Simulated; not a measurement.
**Two runs on Co**

System: Co (P-3m1, 2 atoms in the cell).
Method of the first run: Kohn-Sham DFT of a periodic cell, PBEsol, all-electron LAPW, scalar-relativistic, spin-polarised.

The structure derives from a Materials Project entry. Text and figures count atoms from 1; the logs count them from 0 in places.

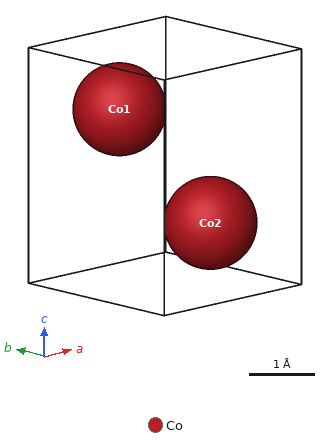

Figure 1. The input geometry (spheres-only view of the cell of the calculation, seen at an oblique angle; atoms are numbered from 1 in the order of the input). An atom can appear more than once, as a periodic image.

### Input, the first run
```yaml
crystal:
  lattice:
    - [2.4365880777, 0.0, 0.0]
    - [-1.2182940388, 2.1101471738, 0.0]
    - [0.0, 0.0, 3.9803419532]
  atoms:
    - { symbol: Co, position: [0.3333333333, 0.6666666667, 0.740139], spin: 2.0 }
    - { symbol: Co, position: [0.6666666667, 0.3333333333, 0.259861], spin: 2.0 }
kpoints:
  mp_grid: { grid: [12, 12, 7] }
scf:
  occupations: { method: fermi_dirac, width: 0.05 }
hamiltonian:
  xc: pbesol
  pseudopotentials: { kind: all_electron, lapw: { basis_error: 0.0005 } }
magnetization:
  spin_polarized: true
output:
  forces: true
  stress: true
  eigenvalues: true
```

Command:
```bash
dft run input.yaml --threads 2 --pin off --max-ram 6144MiB --backend cpu --events-out ev --progress --plain --runs-dir out
```

Hardware: 2 threads of Intel Xeon (Granite Rapids), 32 GiB of memory available, shared host.

### Output, shortened to warnings, some set-up lines, iterations and results (the first run)
```
Basis set: ecut = 370.4290268067736 eV, 313 PW (Γ), exchange–correlation at level 2
Symmetry: 12 space group operations
k-points: 112 of 1008
Initial density: superposition of atomic densities (chi_scale 0.1, normalization cell)
[...]
SCF iter   1: F=—  HF=-75768.698738 eV  |F-HF|=—  |Δ(HF+E_count)|=         —  Δρ=2.20e-2 (↑2.17e-2 ↓2.20e-2)  dr2=7.13e-2  dr2_m=7.93e-2  M=3.173 μB ∫|m|=3.279 μB  β_m=0.30  …
SCF iter   2: F=—  HF=-75768.765058 eV  |F-HF|=—  |Δ(HF+E_count)|=   6.63e-2  Δρ=1.59e-2 (↑1.51e-2 ↓1.59e-2)  dr2=4.68e-2  dr2_m=4.02e-2  M=3.161 μB ∫|m|=3.300 μB  β_m=0.45  …
SCF iter   3: F=—  HF=-75768.817726 eV  |F-HF|=—  |Δ(HF+E_count)|=   5.27e-2  Δρ=6.85e-3 (↑6.85e-3 ↓6.78e-3)  dr2=4.69e-3  dr2_m=7.46e-3  M=3.116 μB ∫|m|=3.318 μB  β_m=0.43  …
SCF iter   4: F=—  HF=-75768.833570 eV  |F-HF|=—  |Δ(HF+E_count)|=   1.58e-2  Δρ=2.22e-3 (↑1.80e-3 ↓2.22e-3)  dr2=5.81e-4  dr2_m=6.36e-4  M=3.109 μB ∫|m|=3.346 μB  β_m=0.49  …
SCF iter   5: F=—  HF=-75768.836172 eV  |F-HF|=—  |Δ(HF+E_count)|=         —  Δρ=9.56e-4 (↑6.92e-4 ↓9.56e-4)  dr2=8.08e-5  dr2_m=1.12e-4  M=3.108 μB ∫|m|=3.360 μB  β_m=0.74  …
SCF iter   6: F=—  HF=-75768.836876 eV  |F-HF|=—  |Δ(HF+E_count)|=   7.05e-4  Δρ=4.64e-4 (↑2.71e-4 ↓4.64e-4)  dr2=2.19e-5  dr2_m=2.04e-5  M=3.111 μB ∫|m|=3.373 μB  β_m=0.79  …
SCF iter   7: F=—  HF=-75768.837029 eV  |F-HF|=—  |Δ(HF+E_count)|=   1.52e-4  Δρ=1.00e-4 (↑5.78e-5 ↓1.00e-4)  dr2=1.36e-6  dr2_m=9.29e-7  M=3.112 μB ∫|m|=3.381 μB  β_m=0.81  …
SCF iter   8: F=—  HF=-75768.837036 eV  |F-HF|=—  |Δ(HF+E_count)|=   7.31e-6  Δρ=1.13e-5 (↑6.64e-6 ↓1.13e-5)  dr2=1.99e-8  dr2_m=1.24e-8  M=3.113 μB ∫|m|=3.383 μB  β_m=0.90  …
SCF iter   9: F=-75768.837036 eV  HF=-75768.837036 eV  |F-HF|=2.91e-10  |Δ(HF+E_count)|=   1.17e-7  Δρ=1.21e-6 (↑9.06e-7 ↓1.21e-6)  dr2=1.09e-10  dr2_m=1.78e-10  M=3.113 μB …
SCF 1 converged in 9 iterations: F = -75768.837036 eV  dr2 = 1.09e-10
SCF converged after 9 iterations
Magnetization: 3.1129 μB (18.5564 up, 15.4436 down)
Absolute magnetization: 3.3830 μB (∫|ρ↑−ρ↓|)
Spin contamination: 0.0435 ħ² per cell (⟨S²⟩ above its minimum at these occupations)
Per-site moments (μB) at R_I (Å): [(1.6090165048759886, 1.1867467870194712), (1.6090165048759886, 1.1867467870194712)]
Free energy (F): -75768.837036 eV
Harris-Foulkes:  -75768.837036 eV  (|F-HF|=2.91e-10)
Internal energy: -75768.821479 eV  (E = F + TS)
E sigma→0 (E₀):  -75768.829258 eV
Entropy (-TS):   -0.015557 eV (-7.778 meV/atom)
Fermi energy:    20.293180 eV
--- Per-component energies (eV) ---
  E_band       = -433.727410
  E_kinetic    = 76889.083287
  E_xc         = -3182.754830
  E_electrostatic = -149475.149936  (all electrons and nuclei)
  E_smearing   = -0.015557  (= −TS)
  E_closure    = 0.000000  (closes the sum)
  E_atoms      = -75750.878730  (free atoms, spherical and without spin; not in F)
  Σ components = -75768.837036   (vs F -75768.837036, Δ=0.00e0)
  Basis errors (estimates in eV, not in F): energy 1.3e-4 per atom: plane waves 1.1e-4 (5.6e-5 summed), levels above the bands 3.9e-91, relativity 1.6e-8, radial functions 2.1e-5, core shells 3.8e-9; eigenvalues (radial functions only) 5.4e-7; not estimated: angular momenta, meshes, grids; target …
--- Forces (eV/Å), atoms counted from 1 ---
  atom   1  Co     0.00000000     0.00000000     0.66749227
  atom   2  Co    -0.00000000    -0.00000000    -0.66749227
  max |Σ_I F_I| component: 9.25e-18 eV/Å
--- Stress (GPa, compression-positive) ---
        5.290819       0.000000       0.000000
       -0.000000       5.290819      -0.000000
        0.000000      -0.000000       2.106894
  P = ⅓ Tr σ = 4.2295 GPa (42.295 kbar)
```

For the second run the input was changed thus:
```diff
-    - [2.4365880777, 0.0, 0.0]
-    - [-1.2182940388, 2.1101471738, 0.0]
-    - [0.0, 0.0, 3.9803419532]
+    - [2.4706706468, 0.0, 0.0]
+    - [-1.2353353234, 2.1396635445, 0.0]
+    - [0.0, 0.0, 4.0360182824]
```

How does the second run compare with the first run?

With the same functional and potentials, the second run lies 1.9 meV per atom higher. The net moment of the cell goes from 3.11 to 3.22 μB. The pressure goes from 4.23 to −5.33 GPa. The largest force goes from 0.667 to 0.507 eV/Å. The volume per atom goes from 10.23 to 10.67 Å³. The cell is scaled evenly with the atoms at fixed fractional positions, so −ΔP/Δ ln V estimates the bulk modulus midway between the two volumes: about 230 GPa. The SCF takes 10 iterations against 9.

### Output, shortened to warnings, some set-up lines, iterations and results (the second run)
```
Basis set: ecut = 358.7957105314748 eV, 313 PW (Γ), exchange–correlation at level 2
Symmetry: 12 space group operations
k-points: 112 of 1008
Initial density: superposition of atomic densities (chi_scale 0.1, normalization cell)
[...]
SCF iter   1: F=—  HF=-75768.707216 eV  |F-HF|=—  |Δ(HF+E_count)|=         —  Δρ=1.90e-2 (↑1.83e-2 ↓1.90e-2)  dr2=6.92e-2  dr2_m=5.92e-2  M=3.266 μB ∫|m|=3.381 μB  β_m=0.30  …
SCF iter   2: F=—  HF=-75768.767526 eV  |F-HF|=—  |Δ(HF+E_count)|=   6.03e-2  Δρ=1.39e-2 (↑1.29e-2 ↓1.39e-2)  dr2=4.56e-2  dr2_m=3.03e-2  M=3.254 μB ∫|m|=3.404 μB  β_m=0.44  …
SCF iter   3: F=—  HF=-75768.811292 eV  |F-HF|=—  |Δ(HF+E_count)|=   4.38e-2  Δρ=6.15e-3 (↑5.89e-3 ↓6.15e-3)  dr2=3.66e-3  dr2_m=6.11e-3  M=3.225 μB ∫|m|=3.436 μB  β_m=0.43  …
SCF iter   4: F=—  HF=-75768.828240 eV  |F-HF|=—  |Δ(HF+E_count)|=   1.69e-2  Δρ=2.41e-3 (↑1.91e-3 ↓2.41e-3)  dr2=5.09e-4  dr2_m=7.89e-4  M=3.219 μB ∫|m|=3.467 μB  β_m=0.56  …
SCF iter   5: F=—  HF=-75768.832026 eV  |F-HF|=—  |Δ(HF+E_count)|=         —  Δρ=1.01e-3 (↑7.83e-4 ↓1.01e-3)  dr2=1.15e-4  dr2_m=1.41e-4  M=3.218 μB ∫|m|=3.485 μB  β_m=0.78  …
SCF iter   6: F=—  HF=-75768.832933 eV  |F-HF|=—  |Δ(HF+E_count)|=   9.07e-4  Δρ=5.03e-4 (↑2.90e-4 ↓5.03e-4)  dr2=2.36e-5  dr2_m=2.54e-5  M=3.220 μB ∫|m|=3.500 μB  β_m=0.80  …
SCF iter   7: F=—  HF=-75768.833146 eV  |F-HF|=—  |Δ(HF+E_count)|=   2.13e-4  Δρ=1.16e-4 (↑5.85e-5 ↓1.16e-4)  dr2=1.71e-6  dr2_m=1.17e-6  M=3.222 μB ∫|m|=3.509 μB  β_m=0.85  …
SCF iter   8: F=—  HF=-75768.833157 eV  |F-HF|=—  |Δ(HF+E_count)|=   1.14e-5  Δρ=1.31e-5 (↑5.89e-6 ↓1.31e-5)  dr2=2.80e-8  dr2_m=1.29e-8  M=3.222 μB ∫|m|=3.511 μB  β_m=0.86  …
SCF iter   9: F=—  HF=-75768.833158 eV  |F-HF|=—  |Δ(HF+E_count)|=   1.51e-7  Δρ=1.12e-6 (↑6.51e-7 ↓1.12e-6)  dr2=2.08e-10  dr2_m=9.68e-11  M=3.222 μB ∫|m|=3.511 μB  β_m=0.93 …
SCF iter  10: F=-75768.833158 eV  HF=-75768.833158 eV  |F-HF|=2.62e-10  |Δ(HF+E_count)|=   2.87e-9  Δρ=2.75e-7 (↑1.47e-7 ↓2.75e-7)  dr2=4.81e-11  dr2_m=2.20e-12  M=3.222 μB …
SCF 1 converged in 10 iterations: F = -75768.833158 eV  dr2 = 4.81e-11
SCF converged after 10 iterations
Magnetization: 3.2222 μB (18.6111 up, 15.3889 down)
Absolute magnetization: 3.5115 μB (∫|ρ↑−ρ↓|)
Spin contamination: 0.0491 ħ² per cell (⟨S²⟩ above its minimum at these occupations)
Per-site moments (μB) at R_I (Å): [(1.666582181027131, 1.2033467941379221), (1.666582181027131, 1.2033467941379221)]
Free energy (F): -75768.833158 eV
Harris-Foulkes:  -75768.833158 eV  (|F-HF|=2.62e-10)
Internal energy: -75768.817881 eV  (E = F + TS)
E sigma→0 (E₀):  -75768.825519 eV
Entropy (-TS):   -0.015277 eV (-7.638 meV/atom)
Fermi energy:    19.309102 eV
--- Per-component energies (eV) ---
  E_band       = -465.301009
  E_kinetic    = 76885.384089
  E_xc         = -3181.873629
  E_electrostatic = -149472.328341  (all electrons and nuclei)
  E_smearing   = -0.015277  (= −TS)
  E_closure    = 0.000000  (closes the sum)
  E_atoms      = -75750.878730  (free atoms, spherical and without spin; not in F)
  Σ components = -75768.833158   (vs F -75768.833158, Δ=0.00e0)
  Basis errors (estimates in eV, not in F): energy 1.3e-4 per atom: plane waves 1.1e-4 (5.6e-5 summed), levels above the bands 5.2e-87, relativity 5.0e-9, radial functions 2.5e-5, core shells 2.4e-9; eigenvalues (radial functions only) 5.9e-7; not estimated: angular momenta, meshes, grids; target …
--- Forces (eV/Å), atoms counted from 1 ---
  atom   1  Co     0.00000000     0.00000000     0.50741695
  atom   2  Co    -0.00000000    -0.00000000    -0.50741695
  max |Σ_I F_I| component: 1.39e-17 eV/Å
--- Stress (GPa, compression-positive) ---
       -4.310682      -0.000000       0.000000
        0.000000      -4.310682       0.000000
        0.000000       0.000000      -7.355197
  P = ⅓ Tr σ = -5.3255 GPa (-53.255 kbar)
```

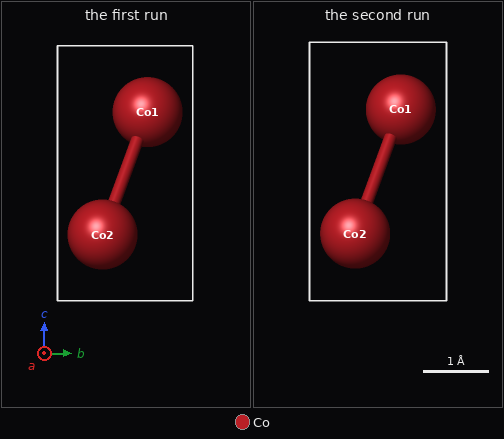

Figure 2. The two input geometries at one scale (ball-and-stick view of the cell of the calculation, along the a axis). The atoms keep their places relative to the cell (all moves are under 0.005 Å). The drawn cell changes as follows: a = b 2.437 → 2.471 Å (+1.4 %), c 3.980 → 4.036 Å (+1.4 %); the volume changes by +4.3 %. Among the contacts that change: Co1–Co2 2.502 → 2.537 Å, Co1–Co1 2.437 → 2.471 Å.

### The two runs side by side

```csv
quantity,the first run,the second run
outcome,converged,converged
free energy per atom (eV),−37884.4185,−37884.4166
"energy per atom, smearing taken to zero (eV)",−37884.4146,−37884.4128
gap on the mesh (eV),0.00,0.00
net moment of the cell (μB),3.11,3.22
absolute moment of the cell (μB),3.38,3.51
pressure (GPa),4.23,−5.33
volume per atom (Å³),10.23,10.67
largest force (eV/Å),0.667,0.507
SCF iterations,9,10
irreducible k-points,112,112
plane waves at Γ,313,313
wall time (shared host),23 s,22 s
```

For the second run: The cell is under a tension of 5.3 GPa at this level, so it is not at its equilibrium volume.
